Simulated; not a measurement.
# Magnetic order in a calculation of CaFe₂O₄

CaFe₂O₄ (space group Pnma, No. 62). Collinear spins, PBEsol+U. Red arrows stand for moments up, blue ones for moments down; the arrows' direction in space is only a way to draw them. Other atoms are drawn small. Thin lines mark a cell that repeats in the calculation.

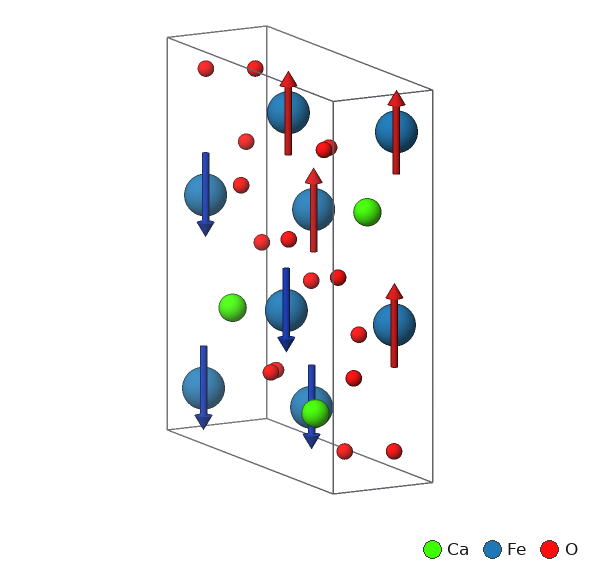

The Fe atoms carry 3.86 to 3.91 μB each, as the program attributes them to the atoms. Weaker moments, up to 0.30 μB on O, have no arrow. Counted once each, as many moments point up as down, so the order is antiferromagnetic. Whether this order is the lowest in energy takes runs of other orders to tell.

Measured cost: 43 s on 16 threads of Arm Neoverse V2, shared host (SCF, PBEsol+U, spin-polarised, CaFe2O4, 28 atoms, k-mesh 4×8×2, cutoff 420 eV).
